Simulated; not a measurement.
# C₃H₅AlS: trial inputs and their diagnosis

Aim: try 3 inputs for C₃H₅AlS as typed, read how each ends, and find what has to change.

Method: the settings change from run to run; program: unnamed code, Gaussian basis.

## Step 1: The geometry

An earlier PBE0-D4 in a triple-zeta def2 set relaxation fixed the geometry.

10 atoms, charge 0, spin multiplicity 1.

Atoms are counted from 1 here; the program's logs count them from 0.

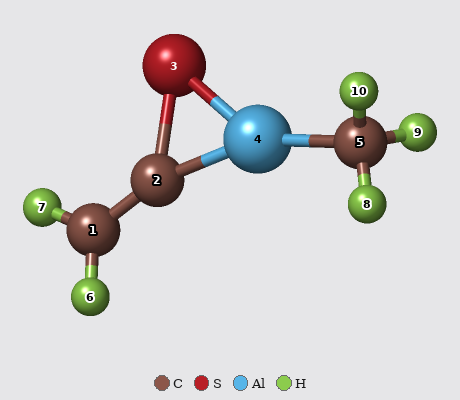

The structure; carbon brown, sulfur red, aluminium blue, hydrogen green; atoms are numbered from 1 in the order of the file.

Coordinates:

```
C    -0.6813   -1.3009   -2.1545
C    -0.2326   -0.9619   -0.9555
S     0.4910   -2.0947    0.3140
Al    0.2493    0.0161    0.5737
C     0.4684    1.5609    1.7140
H    -1.0861   -0.5415   -2.8160
H    -0.6669   -2.3231   -2.5234
H     0.1994    2.4838    1.1967
H    -0.1626    1.4682    2.6019
H     1.5045    1.6422    2.0519
```

## Step 2: Attempt 1

The input, in.yaml:

```yaml
crystal:
  periodic: [false, false, false]
  atoms:
    - {symbol: C, position_ang: [-0.681337, -1.300946, -2.154486]}
    - {symbol: C, position_ang: [-0.232617, -0.961934, -0.955485]}
    - {symbol: S, position_ang: [0.491034, -2.094724, 0.314025]}
    - {symbol: Al, position_ang: [0.249294, 0.016123, 0.573729]}
    - {symbol: C, position_ang: [-1.036094, -0.541547, -2.766034]}
    - {symbol: H, position_ang: [-1.086094, -0.541547, -2.816034]}
    - {symbol: H, position_ang: [-0.666872, -2.323130, -2.523433]}
    - {symbol: H, position_ang: [0.199361, 2.483777, 1.196688]}
    - {symbol: H, position_ang: [-0.162602, 1.468236, 2.601915]}
    - {symbol: H, position_ang: [1.504519, 1.642194, 2.051941]}
basis:
  gaussian: {orbitals: def2-mTZVP}
hamiltonian: {xc: {name: wB97X}}
```

On the command line:

```bash
> dft run in.yaml --threads 4 --pin off --events-out ev --progress --plain --max-ram 10444MiB
```

Standard output:

```text
Functional definition: wB97X
  name "wB97X"
  cite "Chai & Head-Gordon, J. Chem. Phys. 128, 084106 (2008) doi:10.1063/1.2834918"
  cite "Becke, J. Chem. Phys. 107, 8554 (1997) doi:10.1063/1.475007"
  parameter omega = 0.3/bohr
  parameter cx = 0.157706
  parameter cx1 = 0.726479
  parameter cx2 = 1.04760
  parameter cx3 = -5.70635
  parameter cx4 = 13.2794
  parameter css1 = -4.33879
  parameter css2 = 18.2308
  parameter css3 = -31.7430
  parameter css4 = 17.2901
  parameter cos1 = 2.37031
  parameter cos2 = -11.3995
  parameter cos3 = 6.58405
  parameter cos4 = -3.78132
  # The coefficients of nought are those of the uniform gas.
  exchange = spin_sum(e_x_unif_sr(omega)*poly(b97_u_x, 1 - cx, cx1, cx2, cx3, cx4)) + cx*exact_x_sr(omega)
      + exact_x_lr(omega)
  correlation = spin_sum(e_c_pw_same_spin*poly(b97_u_same, 1, css1, css2, css3, css4))
      + integral(e_c_pw_opposite_spin*poly(b97_u_opposite, 1, cos1, cos2, cos3, cos4))
1232 factors; their error is unknown
308 factors; integrals over basis functions are off by at most 1.1e-5 eV
mean field evaluation 1: about -19667.0789 eV, gradient 1.6e2 eV
mean field evaluation 2: about -18983.8402 eV, gradient 3.1e2 eV
mean field evaluation 4: about -19686.2212 eV, gradient 1.0e2 eV
mean field evaluation 8: about -19738.9840 eV, gradient 2.6e0 eV
mean field evaluation 16: about -19739.8359 eV, gradient 2.9e-1 eV
mean field evaluation 32: about -19739.9188 eV, gradient 2.0e-4 eV
mean field evaluation 64: about -19737.4292 eV, gradient 1.7e1 eV
mean field -19739.91879215 eV, -725.4286354139 hartree, gradient 1.3e-5 eV, S^2 0.000000; 4 other end points of the search recorded, 0 dependent functions left out
reference -19739.91875274 eV, -725.4286339658 hartree; 26, 26 occupied and 90, 90 virtual orbitals, 1232 factors
Total energy: -19739.91875274 eV, -725.4286339658 hartree
```

Wall time 19 s (4 threads of Arm Neoverse V2, shared host).

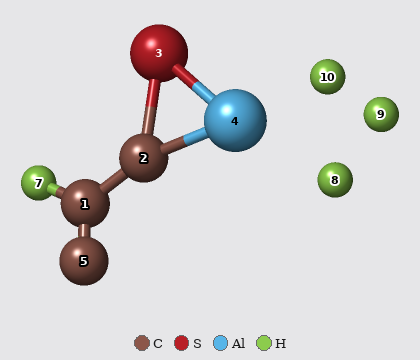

The geometry of this input.

Diagnosis: The run converged, but a converged run isn't a right one. One atom was put on top of another. The shortest distance is 0.07 Å (C5–H6), against 1.09 Å in the relaxed molecule. Its energy is no property of the relaxed molecule. Fix: restore the atom's position.

## Step 3: Attempt 2

The input, in.yaml:

```yaml
crystal:
  periodic: [false, false, false]
  atoms:
    - {symbol: C, position_ang: [-0.681337, -1.300946, -2.154486]}
    - {symbol: C, position_ang: [-0.232617, -0.961934, -0.955485]}
    - {symbol: S, position_ang: [0.491034, -2.094724, 0.314025]}
    - {symbol: Al, position_ang: [0.249294, 0.016123, 0.573729]}
    - {symbol: C, position_ang: [0.468414, 1.560850, 1.714041]}
    - {symbol: H, position_ang: [-1.086094, -0.541547, -2.816034]}
    - {symbol: H, position_ang: [-0.666872, -2.323130, -2.523433]}
    - {symbol: D, position_ang: [0.199361, 2.483777, 1.196688]}
    - {symbol: H, position_ang: [-0.162602, 1.468236, 2.601915]}
    - {symbol: H, position_ang: [1.504519, 1.642194, 2.051941]}
basis:
  gaussian: {orbitals: def2-SVPD}
hamiltonian: {xc: {name: B97}}
```

The command is unchanged.

Standard output:

```text
Error: YAML parse error: error: line 11 column 16: `D` is not an element symbol (H … Og, case-exact)
  --> <input>:11:16
   |
 9 |     - {symbol: H, position_ang: [-1.086094, -0.541547, -2.816034]}
10 |     - {symbol: H, position_ang: [-0.666872, -2.323130, -2.523433]}
11 |     - {symbol: D, position_ang: [0.199361, 2.483777, 1.196688]}
   |                ^ `D` is not an element symbol (H … Og, case-exact)
12 |     - {symbol: H, position_ang: [-0.162602, 1.468236, 2.601915]}
13 |     - {symbol: H, position_ang: [1.504519, 1.642194, 2.051941]}
   |
```

Wall time 0.05 s (4 threads of Arm Neoverse V2, shared host).

Diagnosis: The program refused the input. An element symbol is wrong. Cure: correct the symbol.

## Step 4: Attempt 3

The input, in.yaml:

```yaml
crystal:
  periodic: [false, false, false]
  atoms:
    - {symbol: C, position_ang: [-0.673396, -1.460156, -2.110211]}
    - {symbol: C, position_ang: [-0.544289, -0.783004, -1.030639]}
    - {symbol: S, position_ang: [0.474195, -2.100581, 0.442832]}
    - {symbol: Al, position_ang: [0.317190, 0.187926, 0.523733]}
    - {symbol: C, position_ang: [0.430395, 1.808140, 1.656818]}
    - {symbol: H, position_ang: [-1.242872, -0.607847, -2.693606]}
    - {symbol: H, position_ang: [-0.496058, -2.189272, -2.378861]}
    - {symbol: H, position_ang: [0.326316, 2.671551, 1.154805]}
    - {symbol: H, position_ang: [-0.190529, 1.542996, 2.873977]}
    - {symbol: H, position_ang: [1.200519, 1.722433, 2.090676]}
basis:
  gaussian: {orbitals: cc-pVDZ, fitting: {mean_field: def2-universal-jkfit}}
hamiltonian: {xc: {name: B97}}
smearing: {width: 0.1}
```

The command is unchanged.

Standard output:

```text
Error: YAML parse error: error: line 17 column 1: unknown field `smearing`, expected one of crystal, accuracy, basis, kpoints, hamiltonian, magnetization, projection, total_charge, correlation, batch, efield, external_charges, scf, relax, neb, saddle, md, ramp, phonons, dielectric, real_time, elastic, magnetic_configurations, gw, evaluate, workflow, output, checkpoint, execution
  --> <input>:17:1
   |
15 |   gaussian: {orbitals: cc-pVDZ, fitting: {mean_field: def2-univer…
16 | hamiltonian: {xc: {name: B97}}
17 | smearing: {width: 0.1}
   | ^ unknown field `smearing`, expected one of crystal, accuracy, basis, kpoints, hamiltonian, magnetization, projection, total_charge, correlation, batch, efield, external_charges, scf, relax, neb, saddle, md, ramp, phonons, dielectric, real_time, elastic, magnetic_configurations, gw, evaluate, workflow, output, checkpoint, execution
```

Wall time 0.05 s (4 threads of Arm Neoverse V2, shared host).

**Diagnosis.** Refused before any calculation. The input holds a key that doesn't belong there. Its coordinates are also moved off the relaxed structure (shortest distance 0.80 Å, against 1.09 Å), and have to be restored too. Cure: remove the key, or spell it as the input reference has it.

## Step 5: Summary

```csv
attempt,level,ended,cause,time
1,wB97X/def2-mTZVP,converged,one atom was put on top of another,19 s
2,B97/def2-SVPD,refused,an element symbol is wrong,0.05 s
3,B97/cc-pVDZ,refused,the input holds a key that doesn't belong there,0.05 s
```

1 converged, 2 refused. A refusal costs next to no computing time. The dangerous case is the input that converges on a wrong geometry, charge, spin, basis or grid: often only a look at the input shows it.
